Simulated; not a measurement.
# CH5BFNSi: one molecule under many settings

How do the results and run time of CH5BFNSi respond when the settings are drawn wide?

Method: the settings change from run to run; program: unnamed code, Gaussian basis.

## Step 1: The geometry

An earlier PBE0-D4 in a triple-zeta def2 set relaxation fixed the geometry.

SMILES `F/C=N\B[SiH3]`, 10 atoms, charge 0, spin multiplicity 1.

Atoms are counted from 1 here; the program's logs count them from 0.

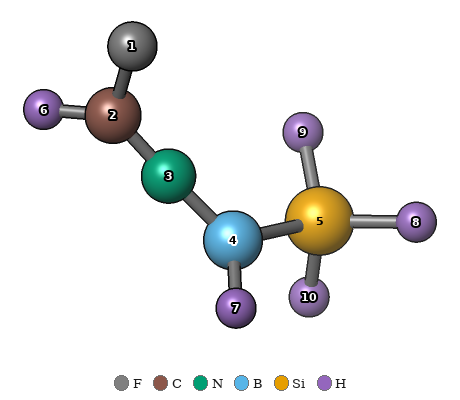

The structure; fluorine grey, carbon brown, nitrogen teal, boron blue, silicon amber, hydrogen purple; atoms are numbered from 1 in the order of the file.

## Step 2: B2GP-PLYP/STO-3G

Set apart from the defaults: multiplicity 3.

File in.yaml:

```yaml
crystal:
  periodic: [false, false, false]
  atoms:
    - {symbol: F, position_ang: [-2.478502, -0.429694, 1.752655]}
    - {symbol: C, position_ang: [-1.665625, 0.540739, 1.320356]}
    - {symbol: N, position_ang: [-1.000954, 0.429596, 0.296252]}
    - {symbol: B, position_ang: [-0.245340, 0.251896, -0.819058]}
    - {symbol: Si, position_ang: [1.602188, -0.553645, -0.677256]}
    - {symbol: H, position_ang: [-1.689201, 1.400470, 1.986279]}
    - {symbol: H, position_ang: [-0.704861, 0.594699, -1.871510]}
    - {symbol: H, position_ang: [1.680876, -1.792988, -1.500707]}
    - {symbol: H, position_ang: [1.969791, -0.894608, 0.724667]}
    - {symbol: H, position_ang: [2.614728, 0.402434, -1.208579]}
basis:
  gaussian: {orbitals: STO-3G}
magnetization: {spin_polarized: true, initial_magnetization: 2}
hamiltonian: {xc: {name: B2GP-PLYP}}
```

Started as:

```bash
dft run in.yaml --threads 4 --pin off --events-out ev --progress --plain --max-ram 10444MiB
```

Standard output:

```text
Functional definition: B2GP-PLYP
  name "B2GP-PLYP"
  cite "Karton, Tarnopolsky, Lamère, Schatz & Martin, J. Phys. Chem. A 112, 12868 (2008) doi:10.1021/jp801805p"
  cite "Becke, Phys. Rev. A 38, 3098 (1988) doi:10.1103/PhysRevA.38.3098"
  cite "Lee, Yang & Parr, Phys. Rev. B 37, 785 (1988) doi:10.1103/PhysRevB.37.785"
  parameter a = 0.65
  parameter c = 0.36
  exchange = (1 - a)*b88_x + a*exact_x
  correlation = (1 - c)*lyp_c + c*(mp2_os + mp2_ss)
443 factors; integrals over basis functions are off by at most 7.5e-5 eV
mean field evaluation 1: about -13680.5528 eV, gradient 1.9e1 eV
mean field evaluation 2: about -13680.6364 eV, gradient 1.9e1 eV
mean field evaluation 4: about -13683.9460 eV, gradient 3.2e0 eV
mean field evaluation 8: about -13684.2921 eV, gradient 2.9e-1 eV
mean field evaluation 16: about -13684.2949 eV, gradient 3.8e-3 eV
mean field evaluation 32: about -13683.8712 eV, gradient 2.9e0 eV
mean field -13684.29490162 eV, -502.8885620862 hartree, gradient 2.6e-6 eV, S^2 2.016399; 2 other end points of the search recorded, 0 dependent functions left out
9 core orbitals not correlated: weight in the atoms' cores, before any rotation towards them, 1.000 or more for the frozen orbitals, at most 0.000 for the correlated occupied ones
reference -13684.29498905 eV, -502.8885652994 hartree; 15, 13 occupied and 10, 12 virtual orbitals, 443 factors
second order -5.94892758 eV of doubles, -0.00000000 eV of singles
Total energy: -13686.43660298 eV, -502.9672681596 hartree
```

Run time: 1.2 s. Hardware: 4 threads of Arm Neoverse V1, shared host.

⟨S²⟩ 2.016.

## Step 3: CAM-B3LYP/6-31G*

Set apart from the defaults: atoms shaken by 0.03 Å, the search for lower states set to full.

File in.yaml:

```yaml
crystal:
  periodic: [false, false, false]
  atoms:
    - {symbol: F, position_ang: [-2.531271, -0.450469, 1.764121]}
    - {symbol: C, position_ang: [-1.682071, 0.568537, 1.298943]}
    - {symbol: N, position_ang: [-1.029488, 0.388837, 0.295889]}
    - {symbol: B, position_ang: [-0.265039, 0.243591, -0.826472]}
    - {symbol: Si, position_ang: [1.615990, -0.575165, -0.633120]}
    - {symbol: H, position_ang: [-1.692191, 1.406240, 1.968771]}
    - {symbol: H, position_ang: [-0.710160, 0.551538, -1.823078]}
    - {symbol: H, position_ang: [1.690670, -1.822141, -1.510219]}
    - {symbol: H, position_ang: [1.983332, -0.908801, 0.737103]}
    - {symbol: H, position_ang: [2.636138, 0.438736, -1.211912]}
basis:
  gaussian: {orbitals: "6-31G*"}
hamiltonian: {xc: {name: CAM-B3LYP}}
scf: {lower_state_search: full}
output: {forces: true}
```

Same command.

Standard output (excerpt; [...] marks lines left out):

```text
Functional definition: CAM-B3LYP
  name "CAM-B3LYP"
  cite "Yanai, Tew & Handy, Chem. Phys. Lett. 393, 51 (2004) doi:10.1016/j.cplett.2004.06.011"
  cite "Iikura, Tsuneda, Yanai & Hirao, J. Chem. Phys. 115, 3540 (2001) doi:10.1063/1.1383587"
  cite "Becke, Phys. Rev. A 38, 3098 (1988) doi:10.1103/PhysRevA.38.3098"
  cite "Lee, Yang & Parr, Phys. Rev. B 37, 785 (1988) doi:10.1103/PhysRevB.37.785"
  cite "Vosko, Wilk & Nusair, Can. J. Phys. 58, 1200 (1980) doi:10.1139/p80-159"
[...]
  # Exact exchange under (alpha + beta erf(omega r))/r, Becke's under what is left of 1/r.
[...]
872 factors; integrals over basis functions are off by at most 9.1e-4 eV
286 factors; integrals over basis functions are off by at most 6.7e-6 eV
[...]
mean field -13875.80573875 eV, -509.9264555402 hartree, gradient 2.7e-5 eV, S^2 0.000000; 0 other end points of the search recorded, 0 dependent functions left out
[...]
Atom 0 at    -2.531271    -0.450469     1.764121 Å, force     0.959422     1.496997    -0.383185 eV/Å
Atom 1 at    -1.682071     0.568537     1.298943 Å, force    -1.694622    -2.099573     1.303707 eV/Å
Atom 2 at    -1.029488     0.388837     0.295889 Å, force     0.761233     0.279137    -1.183112 eV/Å
Atom 3 at    -0.265039     0.243591    -0.826472 Å, force     1.098226    -0.826798     1.696665 eV/Å
Atom 4 at     1.615990    -0.575165    -0.633120 Å, force    -0.020509     0.540479    -1.582984 eV/Å
Atom 5 at    -1.692191     1.406240     1.968771 Å, force    -0.100548     0.428303     0.282520 eV/Å
Atom 6 at    -0.710160     0.551538    -1.823078 Å, force    -0.624008     0.501456    -1.519919 eV/Å
Atom 7 at     1.690670    -1.822141    -1.510219 Å, force     0.039643     0.491647     0.449270 eV/Å
Atom 8 at     1.983332    -0.908801     0.737103 Å, force     0.146286    -0.126802     0.496159 eV/Å
Atom 9 at     2.636138     0.438736    -1.211912 Å, force    -0.565122    -0.684847     0.440879 eV/Å
Dipole moment:    -0.073614     0.334790     0.181406 e Å
```

Run time: 1.4 s. Hardware: 4 threads of Arm Neoverse V1, shared host.

Largest force 2.997 eV/Å, dipole 1.86 D.

## Step 4: B2PLYP/aug-cc-pVTZ

This run has charge -1, multiplicity 2, the search for lower states set to off.

File in.yaml:

```yaml
crystal:
  periodic: [false, false, false]
  atoms:
    - {symbol: F, position_ang: [-2.478502, -0.429694, 1.752655]}
    - {symbol: C, position_ang: [-1.665625, 0.540739, 1.320356]}
    - {symbol: N, position_ang: [-1.000954, 0.429596, 0.296252]}
    - {symbol: B, position_ang: [-0.245340, 0.251896, -0.819058]}
    - {symbol: Si, position_ang: [1.602188, -0.553645, -0.677256]}
    - {symbol: H, position_ang: [-1.689201, 1.400470, 1.986279]}
    - {symbol: H, position_ang: [-0.704861, 0.594699, -1.871510]}
    - {symbol: H, position_ang: [1.680876, -1.792988, -1.500707]}
    - {symbol: H, position_ang: [1.969791, -0.894608, 0.724667]}
    - {symbol: H, position_ang: [2.614728, 0.402434, -1.208579]}
basis:
  gaussian: {orbitals: aug-cc-pVTZ}
total_charge: -1
magnetization: {spin_polarized: true, initial_magnetization: 1}
hamiltonian: {xc: {name: B2PLYP}}
scf: {lower_state_search: off}
```

Same command.

Standard output (excerpt; [...] marks lines left out):

```text
Functional definition: B2PLYP
  name "B2PLYP"
  cite "Grimme, J. Chem. Phys. 124, 034108 (2006) doi:10.1063/1.2148954"
  cite "Becke, Phys. Rev. A 38, 3098 (1988) doi:10.1103/PhysRevA.38.3098"
  cite "Lee, Yang & Parr, Phys. Rev. B 37, 785 (1988) doi:10.1103/PhysRevB.37.785"
[...]
2006 factors; integrals over basis functions are off by at most 1.3e-3 eV
[...]
a density is far from that of the atoms, so the factors are made again for it
2044 factors; integrals over basis functions are off by at most 1.3e-3 eV
[...]
mean field -13866.09251879 eV, -509.5695012903 hartree, gradient 9.6e-6 eV, S^2 0.750447; 1 other end points of the search recorded, 0 dependent functions left out
9 core orbitals not correlated: weight in the atoms' cores, before any rotation towards them, 1.000 or more for the frozen orbitals, at most 0.000 for the correlated occupied ones
reference -13866.09268142 eV, -509.5695072670 hartree; 15, 14 occupied and 325, 326 virtual orbitals, 2044 factors
second order -28.43403934 eV of doubles, -0.00000000 eV of singles
Total energy: -13873.76987204 eV, -509.8516388185 hartree
Checks for a lower state left out: stability, starts, cluster_reference, orbital_swaps, neighbouring_geometries, increment
```

Run time: 52 s. Hardware: 4 threads of Arm Neoverse V1, shared host; peak memory 1.6 GiB.

⟨S²⟩ 0.750.

## Step 5: B97M-V/6-31G

in.yaml: that of step 4 with these lines changed.

```diff
@@ -14,6 +14,4 @@
 basis:
-  gaussian: {orbitals: aug-cc-pVTZ}
-total_charge: -1
-magnetization: {spin_polarized: true, initial_magnetization: 1}
-hamiltonian: {xc: {name: B2PLYP}}
-scf: {lower_state_search: off}
+  gaussian: {orbitals: 6-31G}
+hamiltonian: {xc: {name: B97M-V}}
+output: {forces: true}
```

Same command.

Standard output (excerpt; [...] marks lines left out):

```text
Functional definition: B97M-V
  name "B97M-V"
  cite "Mardirossian & Head-Gordon, J. Chem. Phys. 142, 074111 (2015) doi:10.1063/1.4907719"
  cite "Becke, J. Chem. Phys. 107, 8554 (1997) doi:10.1063/1.475007"
  cite "Vydrov & Van Voorhis, J. Chem. Phys. 133, 244103 (2010) doi:10.1063/1.3521275"
  # Of w^i u^j: cxij and so on, Table III.
[...]
  gx(w, u) = cx00 + cx01*u + cx02*u^2 + (cx10 + cx11*u)*w
  gss(w, u) = css00 + css02*u^2 + css10*w + (css32*w^3 + css42*w^4)*u^2
  gos(w, u) = cos00 + cos01*u + cos03*u^3 + cos10*w + cos32*w^3*u^2
[...]
      + integral(e_c_pw_mod_opposite_spin*gos(b97_w_opposite, b97_u_opposite)) + vv10(b, c)
760 factors; integrals over basis functions are off by at most 2.3e-4 eV
[...]
mean field -13873.30826687 eV, -509.8346751413 hartree, gradient 2.9e-5 eV, S^2 0.000000; 0 other end points of the search recorded, 0 dependent functions left out
[...]
Atom 0 at    -2.478502    -0.429694     1.752655 Å, force    -1.377994    -1.594685     0.773871 eV/Å
Atom 1 at    -1.665625     0.540739     1.320356 Å, force     0.658026     1.813253     0.370981 eV/Å
Atom 2 at    -1.000954     0.429596     0.296252 Å, force     0.659443    -0.027738    -0.916972 eV/Å
Atom 3 at    -0.245340     0.251896    -0.819058 Å, force    -0.092193     0.020788    -0.019812 eV/Å
Atom 4 at     1.602188    -0.553645    -0.677256 Å, force    -0.288779     0.131582    -0.070090 eV/Å
Atom 5 at    -1.689201     1.400470     1.986279 Å, force     0.003215    -0.166231    -0.123893 eV/Å
Atom 6 at    -0.704861     0.594699    -1.871510 Å, force     0.044091    -0.009567    -0.038865 eV/Å
Atom 7 at     1.680876    -1.792988    -1.500707 Å, force     0.064678    -0.236879    -0.140809 eV/Å
Atom 8 at     1.969791    -0.894608     0.724667 Å, force     0.099914    -0.075835     0.256712 eV/Å
Atom 9 at     2.614728     0.402434    -1.208579 Å, force     0.229600     0.145311    -0.091124 eV/Å
Dipole moment:    -0.111900     0.313688     0.178884 e Å
```

Run time: 3.2 s. Hardware: 4 threads of Arm Neoverse V1, shared host.

Largest force 2.245 eV/Å, dipole 1.82 D.

## Step 6: PBE0/def2-mTZVP

Options: D3(BJ) dispersion.

in.yaml: that of step 5 with these lines changed.

```diff
@@ -14,4 +14,3 @@
 basis:
-  gaussian: {orbitals: 6-31G}
-hamiltonian: {xc: {name: B97M-V}}
-output: {forces: true}
+  gaussian: {orbitals: def2-mTZVP}
+hamiltonian: {xc: {name: PBE0}, dispersion: d3bj}
```

Same command.

Standard output:

```text
Functional definition: PBE0
  name "PBE0"
  cite "Adamo & Barone, J. Chem. Phys. 110, 6158 (1999) doi:10.1063/1.478522"
  cite "Perdew, Burke & Ernzerhof, Phys. Rev. Lett. 77, 3865 (1996) doi:10.1103/PhysRevLett.77.3865"
  parent pbe
  parameter a = 0.25
  parameter kappa = 0.804
  parameter beta = 0.06672455060314922
  exchange = (1 - a)*pbe_x(kappa = kappa, mu = beta*pi^2/3) + a*exact_x
  correlation = pbe_c(beta = beta)
1082 factors; their error is unknown
mean field evaluation 1: about -13865.8566 eV, gradient 5.1e1 eV
mean field evaluation 2: about -13856.9853 eV, gradient 7.9e1 eV
mean field evaluation 4: about -13871.0181 eV, gradient 5.0e0 eV
mean field evaluation 8: about -13871.0528 eV, gradient 6.1e-2 eV
mean field evaluation 16: about -13871.1255 eV, gradient 3.3e-5 eV
mean field -13871.12545180 eV, -509.7544581671 hartree, gradient 3.3e-5 eV, S^2 0.000000; 0 other end points of the search recorded, 0 dependent functions left out
reference -13871.12548554 eV, -509.7544594071 hartree; 23, 23 occupied and 90, 90 virtual orbitals, 1082 factors
Total energy: -13871.28600364 eV, -509.7603583385 hartree
```

Wall time 0.95 s (4 threads of Arm Neoverse V1, shared host).

(Continued in part 2 of 2.)
